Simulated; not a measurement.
**Single-point calculation, with input and output: LuZn$_{2}$**

The run: single-point calculation of LuZn$_{2}$ (Imma, 6 atoms in the cell). Method and program: DFT, PBEsol, plane waves, PAW, no spin polarisation.

The structure derives from a Materials Project entry.

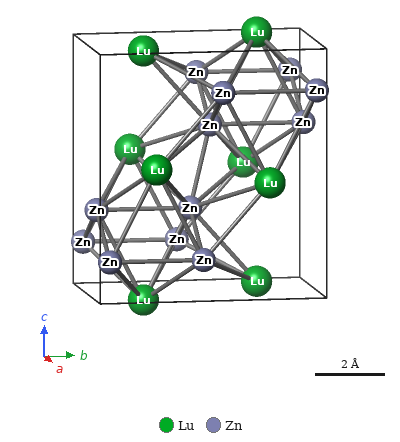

**Figure 1.** The structure (ball-and-stick view of the cell 2 times as large as that of the calculation, set on its symmetry axes, seen slightly off an axis). An atom can appear more than once, as a periodic image. Near neighbours in the periodic cell (some may lie outside the picture): Lu has 12 Zn at 2.96 to 3.10 Å; Zn has 6 Lu at 2.96 to 3.10 Å and 4 Zn at 2.50 to 2.80 Å.

The input:
```yaml
crystal:
  lattice:
    - [-2.1666714169, 3.3835442424, 3.6967294466]
    - [2.1666714169, -3.3835442424, 3.6967294466]
    - [2.1666714169, 3.3835442424, -3.6967294466]
  atoms:
    - { symbol: Lu, position: [0.7817023543, 0.5317023543, 0.25] }
    - { symbol: Lu, position: [0.2182976457, 0.4682976457, 0.75] }
    - { symbol: Zn, position: [0.209097624, 0.1656781012, 0.0434195228] }
    - { symbol: Zn, position: [0.790902376, 0.8343218988, 0.9565804772] }
    - { symbol: Zn, position: [0.6222585783, 0.1656781012, 0.4565804772] }
    - { symbol: Zn, position: [0.3777414217, 0.8343218988, 0.5434195228] }
basis:
  ecutwfc: 420
kpoints:
  mp_grid: { grid: [8, 8, 8], shift: [0.5, 0.5, 0.5] }
hamiltonian:
  xc: pbesol
scf:
  occupations: { method: methfessel_paxton, width: 0.01 }
  mixing: { algorithm: msr1, beta: 0.3 }
output:
  forces: true
  eigenvalues: true
  stress: true
```

Launch command:
```bash
dft run input.yaml --threads 8 --pin off --max-ram 14336MiB --backend cpu --events-out ev --progress --plain --runs-dir out
```

What the program printed:
```
Engine: dft, aarch64-unknown-linux-gnu
Pseudopotentials: kind: paw
Pseudopotential: Lu, paw, valence charge 25, recommended cutoff 420 eV (normal), Lu.paw
Pseudopotential: Zn, paw, valence charge 12, recommended cutoff 420 eV (normal), Zn.paw
Functional definition: PBEsol
  exchange = pbesol_x
  correlation = pbesol_c
Crystal: 6 atoms, lattice volume = 108.403 Å³
Basis set: ecut = 420 eV, 2129 PW (Γ), exchange–correlation on 80×80×80 points (8 copies of the dense FFT grid, shifted against one another)
Bands: 59, of which v1, the nominal top of the filled ones, is band 49 counted from 1 (48 counted from 0)
Symmetry: 8 space group operations
Space group: Imma (ITA 74), of the structure as read, at distance tolerance 4.8e-5 Å
k-points: 94 of 512
Non-local potential: Lu, projectors of the file, l = 0: 3, l = 1: 2, l = 2: 2, l = 3: 3
Non-local potential: Zn, projectors of the file, l = 0: 2, l = 1: 2, l = 2: 3, l = 3: 1
PAW form: soft (Blöchl's): semilocal exchange-correlation on the pseudo side does not see the compensation charge
PAW frozen core: Lu, regenerated for the run's functional, and the local potential with it (the file was generated under x = pbe(κ = 0.804, μ = 0.2195149727645171), c = pbe(β = 0.06672455060314922))
PAW frozen core: Zn, regenerated for the run's functional, and the local potential with it (the file was generated under x = pbe(κ = 0.804, μ = 0.2195149727645171), c = pbe(β = 0.06672455060314922))
PAW one-centre angular grid: Lu, 590 points (default); XC on 64 Gauss nodes
PAW one-centre angular grid: Zn, 590 points (default); XC on 64 Gauss nodes
Initial density: superposition of atomic densities (neutral atoms: chi_scale 0, normalization atom), corrected by the library's trained network
Initial wavefunctions: pseudopotential atomic-orbital guess
Functional: x = pbesol(κ = 0.804, μ = 0.12345679012345678), c = pbesol(β = 0.046)
SCF iter   1: F=—  HF=-42348.875427 eV  |F-HF|=—  |Δ(HF+E_count)|=         —  Δρ=4.27e-3  dr2=1.39e-2  ethr=1.77e-3  ⟨swp⟩=6.9  Hψ=23659  notcnv=0  defer=9
preconditioner: auto → Kerker (q_TF=auto, 2.683 Å⁻¹)  [metal: Δε(μ)=0.003 eV  Ē_g=11.581 eV  σ=0.010 eV  W_gap=0.25  n_scr=36 (ndim 8)  ℏωp=34.6 eV  f_vac=0.000  D(μ)=6.39/eV (n_scr^D=62)]
SCF iter   2: F=—  HF=-42348.864344 eV  |F-HF|=—  |Δ(HF+E_count)|=   1.11e-2  S|Δr|=    0.00e0  Δρ=2.31e-3  dr2=6.34e-3  ethr=1.42e-5  ⟨swp⟩=3.3  Hψ=15303  notcnv=0  defer=340
SCF iter   3: F=—  HF=-42348.863218 eV  |F-HF|=—  |Δ(HF+E_count)|=   1.13e-3  S|Δr|=    0.00e0  Δρ=1.25e-3  dr2=2.47e-3  ethr=6.47e-6  ⟨swp⟩=2.2  Hψ=7420  notcnv=0  defer=340
SCF iter   4: F=—  HF=-42348.862619 eV  |F-HF|=—  |Δ(HF+E_count)|=   5.99e-4  S|Δr|=    0.00e0  Δρ=3.85e-4  dr2=1.19e-4  ethr=2.52e-6  ⟨swp⟩=2.7  Hψ=9852  notcnv=0  defer=340
SCF iter   5: F=—  HF=-42348.862611 eV  |F-HF|=—  |Δ(HF+E_count)|=   7.84e-6  S|Δr|=    0.00e0  Δρ=2.09e-4  dr2=4.52e-5  ethr=1.22e-7  ⟨swp⟩=3.0  Hψ=13611  notcnv=0  defer=340
SCF iter   6: F=—  HF=-42348.862584 eV  |F-HF|=—  |Δ(HF+E_count)|=   2.68e-5  S|Δr|=    0.00e0  Δρ=5.60e-5  dr2=4.44e-6  ethr=4.61e-8  ⟨swp⟩=3.0  Hψ=10865  notcnv=0  defer=340
SCF iter   7: F=—  HF=-42348.862584 eV  |F-HF|=—  |Δ(HF+E_count)|=   4.01e-7  S|Δr|=    0.00e0  Δρ=2.24e-5  dr2=7.49e-7  ethr=4.53e-9  ⟨swp⟩=2.0  Hψ=9740  notcnv=0  defer=340
SCF iter   8: F=—  HF=-42348.862584 eV  |F-HF|=—  |Δ(HF+E_count)|=   2.98e-8  S|Δr|=    0.00e0  Δρ=1.02e-5  dr2=1.26e-7  ethr=7.64e-10  ⟨swp⟩=2.2  Hψ=9984  notcnv=0  defer=340
SCF iter   9: F=-42348.862584 eV  HF=-42348.862584 eV  |F-HF|=2.37e-8  |Δ(HF+E_count)|=   3.05e-8  S|Δr|=    0.00e0  Δρ=4.40e-6  dr2=1.70e-8  ethr=1.02e-10  ⟨swp⟩=12.1  Hψ=35460  notcnv=0
SCF 1 converged in 9 iterations: F = -42348.862584 eV  dr2 = 1.70e-8
  greatest PAW one-centre occupation: 0.998 electrons in one spin orbital (limit 2), on the Lu atom at site 1 (counted from 0), in its partial waves of l = 0
SCF converged after 9 iterations
Stability not checked: this state was not tested for a lower state beside it, because cold or Methfessel-Paxton smearing, or corrected tetrahedra, fill the levels in a way that the test cannot read (fill_not_monotonic; see scf.lower_state_search)
Free energy (F): -42348.862584 eV
Harris-Foulkes:  -42348.862584 eV  (|F-HF|=2.37e-8)
Internal energy: -42348.862490 eV  (E = F + TS)
E sigma→0 (E₀):  -42348.862561 eV
Entropy (-TS):   -0.000094 eV (-0.016 meV/atom)
Fermi energy:    13.254558 eV
Step filling:    the computed levels leave a gap of 0.0033 eV = 0.3 smearing widths at the electron count; against every level under it full and every level over it empty, smearing changes F+E_penalty+E_count by -0.041 meV and its σ→0 estimate by -0.018 meV
--- Per-component energies (eV) ---
  E_band       = 294.573860
  E_kinetic    = 1367.837415
  E_local      = -19056.616953  (includes V_loc(G=0)·N_el)
  E_nonlocal   = 3596.774827
  E_hartree    = 7982.119373
  E_xc         = -983.801424
  E_vxc        = -735.285933  (∫ρ·V_xc dr)
  E_paw        = -21648.533458  (= ΣΔE_a)
  E_vpaw       = -842.360471  (= ΣTr[D̂ρ^β])
  E_aug_tail   = -0.001363  (compensation charges beyond the density's cutoff)
  E_ewald      = -13612.214663
  E_core_change = 5.573755  (= ΣΔE_core)
  E_smearing   = -0.000094  (= −TS)
  E_closure    = -0.000000  (closes the sum)
  Σ components = -42348.862584   (vs F -42348.862584, Δ=0.00e0)
--- Forces (eV/Å), atoms counted from 1 ---
  atom   1  Lu     0.00000000     0.00000000     0.02001617
  atom   2  Lu     0.00000000     0.00000000    -0.02001617
  atom   3  Zn     0.00000000    -0.00312904     0.00881103
  atom   4  Zn     0.00000000     0.00312904    -0.00881103
  atom   5  Zn     0.00000000     0.00312904     0.00881103
  atom   6  Zn     0.00000000    -0.00312904    -0.00881103
  max |Σ_I F_I| component: 2.08e-17 eV/Å
--- Stress (GPa, compression-positive) ---
        0.122905       0.000000       0.000000
        0.000000       0.022225       0.000000
        0.000000       0.000000      -0.164146
  P = ⅓ Tr σ = -0.0063 GPa (-0.063 kbar)
--- Band table (eV; the first three rows and the last of 94) ---
  k-point 0: bands = ["-42.8093", "-42.7969", "-13.6299", "-13.5412", "-13.5099", "-13.4885", "-13.4737", "-13.3605", "4.6948", "5.7514", "5.8056", "5.8321", "5.8849", "5.9179", "5.9556", "5.9948", "6.0270", "6.1572", "6.1728", "6.2327", "6.2515", "6.3121", "6.3667", "6.4489", "6.4863", "6.5440", "6.6505", "6.6887", "6.7707", "8.3830", "8.3968", "8.4003", "8.4104", "8.4151", "8.4178", "8.4214", "8.4255", "8.4290", "8.4305", "8.4312", "8.4369", "8.4476", "8.4512", "8.8949", "10.4832", "11.7119", "12.0077", "12.4533", "12.7209", "13.0730", "13.7668", "15.6350", "16.3608", "16.8030", "17.2269", "17.5180", "17.8772", "18.5552", "18.8602"]
  k-point 1: bands = ["-42.8077", "-42.7982", "-13.6007", "-13.5415", "-13.5162", "-13.4937", "-13.4804", "-13.3911", "5.2361", "5.7034", "5.7886", "5.8426", "5.9041", "5.9056", "5.9379", "5.9490", "6.0701", "6.1253", "6.1685", "6.2218", "6.2455", "6.3993", "6.4643", "6.4746", "6.5033", "6.5452", "6.6366", "6.6659", "6.8387", "8.3917", "8.3945", "8.4038", "8.4041", "8.4102", "8.4114", "8.4243", "8.4254", "8.4282", "8.4297", "8.4305", "8.4348", "8.4454", "8.4463", "8.8584", "9.7633", "11.0837", "11.9614", "12.6717", "12.7547", "13.1415", "13.8720", "14.9570", "15.6869", "17.2556", "17.4911", "17.8933", "18.2817", "18.4703", "18.8803"]
  k-point 2: bands = ["-42.8054", "-42.8003", "-13.5623", "-13.5420", "-13.5202", "-13.4974", "-13.4862", "-13.4351", "5.6718", "5.6848", "5.7843", "5.8175", "5.8749", "5.9031", "5.9481", "5.9927", "6.1335", "6.1702", "6.2030", "6.2273", "6.2698", "6.3400", "6.5271", "6.5540", "6.5682", "6.5868", "6.6790", "6.8069", "6.8714", "8.3846", "8.3874", "8.3999", "8.4055", "8.4077", "8.4150", "8.4211", "8.4224", "8.4270", "8.4285", "8.4344", "8.4358", "8.4399", "8.4442", "8.7117", "9.2906", "10.3315", "11.5053", "12.1591", "13.2172", "13.4485", "13.9461", "14.4895", "15.9143", "16.8438", "17.2732", "17.8079", "18.5928", "18.8521", "18.9471"]
  k-point 93: bands = ["-42.8080", "-42.7981", "-13.6533", "-13.5735", "-13.5118", "-13.4803", "-13.4547", "-13.3423", "5.6449", "5.7094", "5.8062", "5.8489", "5.9030", "5.9082", "5.9840", "6.0277", "6.0895", "6.1086", "6.1993", "6.2495", "6.2714", "6.4015", "6.4107", "6.4128", "6.4804", "6.6342", "6.7211", "6.7364", "7.6441", "7.8601", "8.1478", "8.3971", "8.4005", "8.4023", "8.4057", "8.4071", "8.4217", "8.4264", "8.4277", "8.4302", "8.4380", "8.4392", "8.4519", "8.4533", "8.5559", "9.5373", "11.3592", "14.0157", "14.1284", "14.1679", "15.0154", "15.7552", "15.7979", "16.4039", "16.6510", "16.7317", "17.5742", "17.6230", "18.5356"]
```

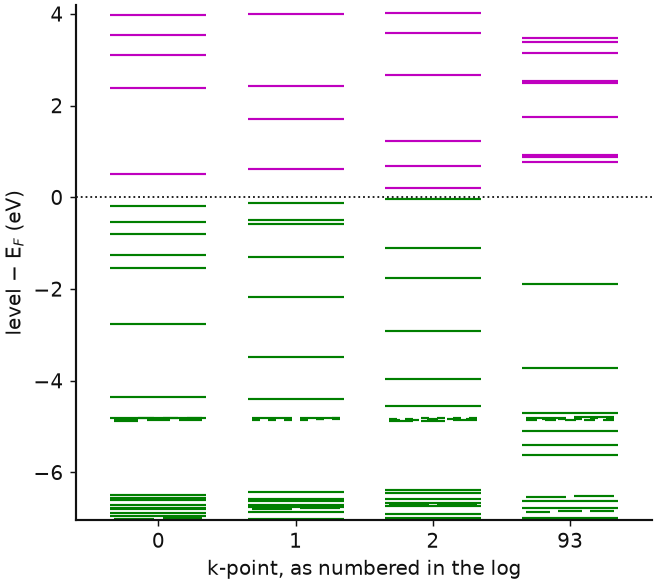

**Figure 2.** Kohn–Sham levels near the Fermi level (dotted) at the few k-points that the log prints; levels within 0.02 eV of each other stand side by side. The system is metallic on the full mesh.

Key numbers:

- outcome: converged
- space group (tolerance 0.01 Å): Imma (74)
- electrons treated: 98
- free energy: −42348.8626 eV
- Fermi energy: 13.255 eV
- gap on the k-point mesh: none (metallic)
- pressure: −0.01 GPa
- largest force (length of the vector): 0.020 eV/Å
- hardware: 8 threads of Arm Neoverse V2, 24 GiB of memory available, shared host
- wall time: 5.7 s (CPU time 43 s)
- peak memory: 0.85 GiB

Remarks:

Settings chosen away from the usual ones: scf.occupations.method set to methfessel_paxton (from gaussian); scf.occupations.width set to 0.01 (from 0.05); scf.mixing.algorithm set to msr1; scf.mixing.beta set to 0.3; kpoints.mp_grid.shift set to [0.5, 0.5, 0.5].
